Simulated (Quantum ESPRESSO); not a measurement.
# Be2C (Fm-3m): phonons against volume

Aim: how the vibrations of Be2C shift with volume, and the expansion that follows.

Experimental results on record:
- heat capacity C_P per formula unit 43.3 J/mol/K near room temperature (given in “High-Throughput Prediction of Finite-Temperature Properties using the Quasi-Harmonic Approximation”, 2016, arXiv:1603.06924)

Main program and level: Quantum ESPRESSO 7.5; DFT LDA, scalar-relativistic, plane waves, GBRV ultrasoft pseudopotentials.

The database entry behind the starting cell differs from later determinations by our own check (0.1 to 0.3 % short, probably kX units), so it need not match the best structure at ambient conditions.

### Step 1. Starting point

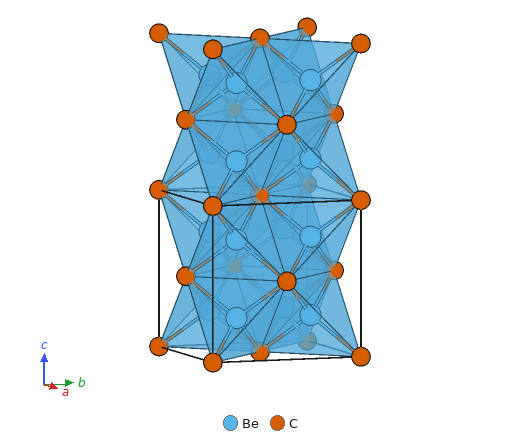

The cell as given, slightly off an axis (beryllium blue, carbon orange). 1×1×2 cells are drawn. This picture shows the conventional cell, with its axes. Some periodic images of atoms are drawn too.

As a file:

```cif
data_structure
_symmetry_space_group_name_H-M 'P 1'
_symmetry_Int_Tables_number 1
_cell_length_a 3.0618
_cell_length_b 3.0618
_cell_length_c 3.0618
_cell_angle_alpha 60.000
_cell_angle_beta 60.000
_cell_angle_gamma 60.000
_cell_volume 20.30
loop_
_atom_site_label
_atom_site_type_symbol
_atom_site_fract_x
_atom_site_fract_y
_atom_site_fract_z
_atom_site_occupancy
Be1 Be 0.25000 0.25000 0.25000 1
Be2 Be 0.75000 0.75000 0.75000 1
C3 C 0.00000 0.00000 0.00000 1
```

### Step 2. A first coarse run

A cheap single point shows whether the cell is a metal or an insulator and how far it is from rest; that sets the k-mesh and the occupations of what follows.

The input, probe.in:

```
&CONTROL
  calculation = 'scf'
  prefix      = 'x'
  outdir      = './tmp'
  pseudo_dir  = './pseudo'
  tprnfor     = .true.
  tstress     = .true.
  verbosity   = 'high'
/
&SYSTEM
  ibrav       = 0
  nat         = 3
  ntyp        = 2
  ecutwfc     = 45.0
  ecutrho     = 270.0
  occupations = 'smearing'
  smearing    = 'gaussian'
  degauss     = 0.01
/
&ELECTRONS
  conv_thr         = 1.0d-07
  mixing_beta      = 0.7
  electron_maxstep = 100
/
ATOMIC_SPECIES
 Be      9.0122  Be.upf
 C      12.0110  C.upf
CELL_PARAMETERS angstrom
     0.000000000    2.165000000    2.165000000
     2.165000000    0.000000000    2.165000000
     2.165000000    2.165000000    0.000000000
ATOMIC_POSITIONS crystal
 Be     0.250000000   0.250000000   0.250000000
 Be     0.750000000   0.750000000   0.750000000
 C      0.000000000   0.000000000   0.000000000
K_POINTS automatic
 8 8 8 0 0 0
```

The run is started by

```bash
$ OMP_NUM_THREADS=1 mpirun -n 8 pw.x -nk 8 -in probe.in > probe.out
```

The program printed:

```text
Program PWSCF v.7.5

     This program is part of the open-source Quantum ESPRESSO suite
     for quantum simulation of materials; please cite
         "P. Giannozzi et al., J. Phys.:Condens. Matter 21 395502 (2009);
         "P. Giannozzi et al., J. Phys.:Condens. Matter 29 465901 (2017);
         "P. Giannozzi et al., J. Chem. Phys. 152 154105 (2020);
     in publications or presentations arising from this work. More details at

     Message from routine setup:
     using ibrav=0 with symmetry is DISCOURAGED, use correct ibrav instead

     G-vector sticks info
     --------------------
     sticks:   dense  smooth     PW     G-vecs:    dense   smooth      PW
     Sum         625     421    139                10177     5601    1067

     Using Slab Decomposition

     bravais-lattice index     =            0
     lattice parameter (alat)  =       5.7859  a.u.
     unit-cell volume          =     136.9621 (a.u.)^3
     number of atoms/cell      =            3
     number of atomic types    =            2
     number of electrons       =        12.00
     number of Kohn-Sham states=           10
     kinetic-energy cutoff     =      45.0000  Ry
     charge density cutoff     =     270.0000  Ry
     scf convergence threshold =      1.0E-07
     mixing beta               =       0.7000
     number of iterations used =            8  plain     mixing
     Exchange-correlation= SLA  PZ   NOGX NOGC
                           (   1   1   0   0   0   0   0)

     celldm(1)=   5.785911  celldm(2)=   0.000000  celldm(3)=   0.000000
     celldm(4)=   0.000000  celldm(5)=   0.000000  celldm(6)=   0.000000

     crystal axes: (cart. coord. in units of alat)
               a(1) = (   0.000000   0.707107   0.707107 )
               a(2) = (   0.707107   0.000000   0.707107 )
               a(3) = (   0.707107   0.707107   0.000000 )

     reciprocal axes: (cart. coord. in units 2 pi/alat)
               b(1) = ( -0.707107  0.707107  0.707107 )
               b(2) = (  0.707107 -0.707107  0.707107 )
               b(3) = (  0.707107  0.707107 -0.707107 )

     PseudoPot. # 1 for Be read from file:
     ./pseudo/Be.upf
     Pseudo is Ultrasoft, Zval =  4.0
     Using radial grid of  769 points,  6 beta functions with:
                l(1) =   0
                l(2) =   0
                l(3) =   0
                l(4) =   1
                l(5) =   1
                l(6) =   2
     Q(r) pseudized with 10 coefficients,  rinner =    1.000   1.000   1.000
                                                       1.000   1.000

     PseudoPot. # 2 for C  read from file:
     ./pseudo/C.upf
     Pseudo is Ultrasoft + core correction, Zval =  4.0
     Using radial grid of  721 points,  4 beta functions with:
                l(1) =   0
                l(2) =   0
                l(3) =   1
                l(4) =   1
     Q(r) pseudized with  8 coefficients,  rinner =    1.100   1.100   1.100

     atomic species   valence    mass     pseudopotential
     Be                4.00     9.01220     Be( 1.00)
     C                 4.00    12.01100     C ( 1.00)

     48 Sym. Ops., with inversion, found

                                    s                        frac. trans.

      isym =  1     identity

 cryst.   s( 1) = (     1          0          0      )
                  (     0          1          0      )
                  (     0          0          1      )

 cart.    s( 1) = (  1.0000000 -0.0000000  0.0000000 )
                  ( -0.0000000  1.0000000  0.0000000 )
                  ( -0.0000000  0.0000000  1.0000000 )

      isym =  2     180 deg rotation - cart. axis [0,0,1]

 cryst.   s( 2) = (     0          1         -1      )
                  (     1          0         -1      )
                  (     0          0         -1      )

 cart.    s( 2) = ( -1.0000000  0.0000000  0.0000000 )
                  (  0.0000000 -1.0000000  0.0000000 )
                  (  0.0000000 -0.0000000  1.0000000 )

      isym =  3     180 deg rotation - cart. axis [0,1,0]

 cryst.   s( 3) = (     0         -1          1      )
                  (     0         -1          0      )
                  (     1         -1          0      )

 cart.    s( 3) = ( -1.0000000 -0.0000000 -0.0000000 )
                  (  0.0000000  1.0000000 -0.0000000 )
                  (  0.0000000  0.0000000 -1.0000000 )

      isym =  4     180 deg rotation - cart. axis [1,0,0]

 cryst.   s( 4) = (    -1          0          0      )
                  (    -1          0          1      )
                  (    -1          1          0      )

 cart.    s( 4) = (  1.0000000  0.0000000 -0.0000000 )
                  ( -0.0000000 -1.0000000 -0.0000000 )
                  ( -0.0000000 -0.0000000 -1.0000000 )

      isym =  5     180 deg rotation - cart. axis [1,1,0]

 cryst.   s( 5) = (    -1          0          1      )
[...]
cart.    s( 5) = ( -0.0000000  1.0000000 -0.0000000 )
[...]
isym =  6     180 deg rotation - cart. axis [1,-1,0]

 cryst.   s( 6) = (     0         -1          0      )
[...]
cart.    s( 6) = (  0.0000000 -1.0000000 -0.0000000 )
[...]
isym =  7      90 deg rotation - cart. axis [0,0,-1]

 cryst.   s( 7) = (     0          1          0      )
[...]
cart.    s( 7) = (  0.0000000  1.0000000  0.0000000 )
[...]
isym =  8      90 deg rotation - cart. axis [0,0,1]

 cryst.   s( 8) = (     1          0         -1      )
[...]
cart.    s( 8) = ( -0.0000000 -1.0000000  0.0000000 )
[...]
isym =  9     180 deg rotation - cart. axis [1,0,1]

 cryst.   s( 9) = (    -1          1          0      )
[...]
cart.    s( 9) = (  0.0000000  0.0000000  1.0000000 )
[...]
isym = 10     180 deg rotation - cart. axis [-1,0,1]

 cryst.   s(10) = (     0          0         -1      )
[...]
cart.    s(10) = ( -0.0000000  0.0000000 -1.0000000 )
[...]
isym = 11      90 deg rotation - cart. axis [0,1,0]

 cryst.   s(11) = (     0          0          1      )
[...]
cart.    s(11) = ( -0.0000000 -0.0000000  1.0000000 )
[...]
isym = 12      90 deg rotation - cart. axis [0,-1,0]

 cryst.   s(12) = (     1         -1          0      )
[...]
cart.    s(12) = (  0.0000000 -0.0000000 -1.0000000 )
[...]
isym = 13     180 deg rotation - cart. axis [0,1,1]

[...]
occupation numbers
[...]
k = 0.3536 0.0000 0.0000 (   713 PWs)   bands (ev):

[...]
occupation numbers
[...]
k = 0.4419 0.0884-0.0884 (   697 PWs)   bands (ev):

[...]
occupation numbers
[...]
k =-0.1768-0.5303 0.5303 (   701 PWs)   bands (ev):

[...]
occupation numbers
[...]
k =-0.0884-0.4419 0.4419 (   700 PWs)   bands (ev):

[...]
occupation numbers
[...]
k = 0.0000-0.3536 0.3536 (   688 PWs)   bands (ev):

[...]
k = 0.5303-0.0000 0.0000 (   700 PWs)   bands (ev):

[...]
k =-0.0884-0.6187 0.6187 (   704 PWs)   bands (ev):

[...]
k = 0.0000-0.5303 0.5303 (   706 PWs)   bands (ev):

[...]
k =-0.7071 0.0000 0.0000 (   692 PWs)   bands (ev):

[...]
k = 0.3536 0.1768 0.0000 (   700 PWs)   bands (ev):

[...]
occupation numbers
[...]
k =-0.2652-0.4419 0.6187 (   698 PWs)   bands (ev):

[...]
occupation numbers
[...]
k =-0.1768-0.3536 0.5303 (   702 PWs)   bands (ev):

[...]
occupation numbers
[...]
k =-0.1768-0.5303 0.7071 (   691 PWs)   bands (ev):

[...]
occupation numbers
[...]
k =-0.0884-0.4419 0.6187 (   705 PWs)   bands (ev):

   -87.9827 -87.9776  -1.3698   2.8104   4.3663   5.2244  14.2908  18.1332
    18.6660  21.6829

     occupation numbers
     1.0000   1.0000   1.0000   1.0000   1.0000   1.0000   0.0000   0.0000
     0.0000   0.0000

          k = 0.0000-0.3536 0.5303 (   701 PWs)   bands (ev):

   -87.9821 -87.9782  -1.5619   2.7362   4.2668   5.9160  15.0514  17.5971
    18.9360  21.4079

     occupation numbers
     1.0000   1.0000   1.0000   1.0000   1.0000   1.0000   0.0000   0.0000
     0.0000   0.0000

          k =-0.7071 0.1768-0.0000 (   706 PWs)   bands (ev):

   -87.9848 -87.9754  -1.2833   3.3625   4.2410   4.7144  12.7753  16.6686
    20.9127  22.8670

     occupation numbers
     1.0000   1.0000   1.0000   1.0000   1.0000   1.0000   0.0000   0.0000
     0.0000   0.0000

          k =-0.7071 0.3536 0.0000 (   700 PWs)   bands (ev):

   -87.9801 -87.9801  -1.1008   3.5494   3.9708   3.9708  15.5001  17.9442
    19.3398  19.3398

     occupation numbers
     1.0000   1.0000   1.0000   1.0000   1.0000   1.0000   0.0000   0.0000
     0.0000   0.0000

     the Fermi energy is    10.3972 ev

!    total energy              =     -67.58149012 Ry
     estimated scf accuracy    <       0.00000001 Ry
     smearing contrib. (-TS)   =      -0.00000000 Ry
     internal energy E=F+TS    =     -67.58149012 Ry

     The total energy is F=E-TS. E is the sum of the following terms:
     one-electron contribution =     -27.06049084 Ry
     hartree contribution      =      10.35460770 Ry
     xc contribution           =     -13.44594546 Ry
     ewald contribution        =     -37.42966153 Ry

     convergence has been achieved in   8 iterations

     Forces acting on atoms (cartesian axes, Ry/au):

     atom    1 type  1   force =     0.00000000    0.00000000    0.00000000
     atom    2 type  1   force =     0.00000000   -0.00000000   -0.00000000
     atom    3 type  2   force =    -0.00000000   -0.00000000   -0.00000000
     The non-local contrib.  to forces
     atom    1 type  1   force =    -0.00000000    0.00000000   -0.00000000
     atom    2 type  1   force =     0.00000000   -0.00000000    0.00000000
     atom    3 type  2   force =     0.00000000    0.00000000    0.00000000
     The ionic contribution  to forces
     atom    1 type  1   force =     0.00000000    0.00000000    0.00000000
     atom    2 type  1   force =    -0.00000000    0.00000000    0.00000000
     atom    3 type  2   force =     0.00000000    0.00000000    0.00000000
     The local contribution  to forces
     atom    1 type  1   force =    -0.00000000   -0.00000000   -0.00000000
     atom    2 type  1   force =    -0.00000000   -0.00000000   -0.00000000
     atom    3 type  2   force =     0.00000000    0.00000000    0.00000000
     The core correction contribution to forces
     atom    1 type  1   force =     0.00000000    0.00000000    0.00000000
     atom    2 type  1   force =     0.00000000    0.00000000    0.00000000
     atom    3 type  2   force =     0.00000000    0.00000000    0.00000000
     The Hubbard contrib.    to forces
     atom    1 type  1   force =     0.00000000    0.00000000    0.00000000
     atom    2 type  1   force =     0.00000000    0.00000000    0.00000000
     atom    3 type  2   force =     0.00000000    0.00000000    0.00000000
     The SCF correction term to forces
     atom    1 type  1   force =    -0.00000000   -0.00000000    0.00000000
     atom    2 type  1   force =     0.00000000    0.00000000   -0.00000000
     atom    3 type  2   force =    -0.00000000    0.00000000   -0.00000000

     Total force =     0.000000     Total SCF correction =     0.000000

     Computing stress (Cartesian axis) and pressure

          total   stress  (Ry/bohr**3)                   (kbar)     P=      -85.32
  -0.00058001   0.00000000   0.00000000          -85.32        0.00        0.00
   0.00000000  -0.00058001   0.00000000            0.00      -85.32        0.00
   0.00000000   0.00000000  -0.00058001            0.00        0.00      -85.32

     kinetic stress (kbar)  10167.76     -0.00     -0.00
                               -0.00  10167.76     -0.00
                               -0.00     -0.00  10167.76

     local   stress (kbar)   4510.53     -0.00     -0.00
                               -0.00   4510.53     -0.00
                               -0.00     -0.00   4510.53

     nonloc. stress (kbar)   -576.44      0.00     -0.00
                                0.00   -576.44     -0.00
                               -0.00     -0.00   -576.44

     hartree stress (kbar)   3707.15     -0.00      0.00
                               -0.00   3707.15      0.00
                                0.00      0.00   3707.15

     exc-cor stress (kbar)  -4342.38      0.00      0.00
                                0.00  -4342.38      0.00
                                0.00      0.00  -4342.38

     corecor stress (kbar)   -151.42      0.00     -0.00
                                0.00   -151.42     -0.00
                               -0.00     -0.00   -151.42

     ewald   stress (kbar) -13400.53      0.00      0.00
                                0.00 -13400.53      0.00
                                0.00      0.00 -13400.53

     hubbard stress (kbar)      0.00      0.00      0.00
                                0.00      0.00      0.00
                                0.00      0.00      0.00

     DFT-D   stress (kbar)      0.00      0.00      0.00
[...]
XDM     stress (kbar)      0.00      0.00      0.00
[...]
dft-nl  stress (kbar)      0.00      0.00      0.00
                                0.00      0.00      0.00
                                0.00      0.00      0.00

     TS-vdW  stress (kbar)      0.00      0.00      0.00
                                0.00      0.00      0.00
                                0.00      0.00      0.00

     MDB     stress (kbar)      0.00      0.00      0.00
                                0.00      0.00      0.00
                                0.00      0.00      0.00

     3D-RISM stress (kbar)      0.00      0.00      0.00
                                0.00      0.00      0.00
                                0.00      0.00      0.00

     Writing all to output data dir ./tmp/x.save/ :
     XML data file, charge density, pseudopotentials, collected wavefunctions

   JOB DONE.
```

The job ended after 1.2 s (8 MPI ranks of Arm Neoverse V2, shared host; 8.8 s of CPU time).

Numbers from this step:

- volume per atom: 6.765 Å³
- pressure: -8.532 GPa
- gap on the k-mesh: 1.182 eV

The start is under -8.5 GPa at this level and looks like an insulator or semiconductor on this mesh.

(Part 1 of 8 ends here.)

[Logs are printed without paths, hosts, clocks, repeated set-up lines and the standing remarks that a program may print on its own settings, such as how far it seeks lower states.]

[Hosts, paths, dates, database ids (printed as entryN), source tags and the programs' standing remarks are cut or masked in the printed files.]

[A step with changed settings may run another functional than the one named; its input shows which.]

[Of the runs on displaced cells, only some may be shown.]
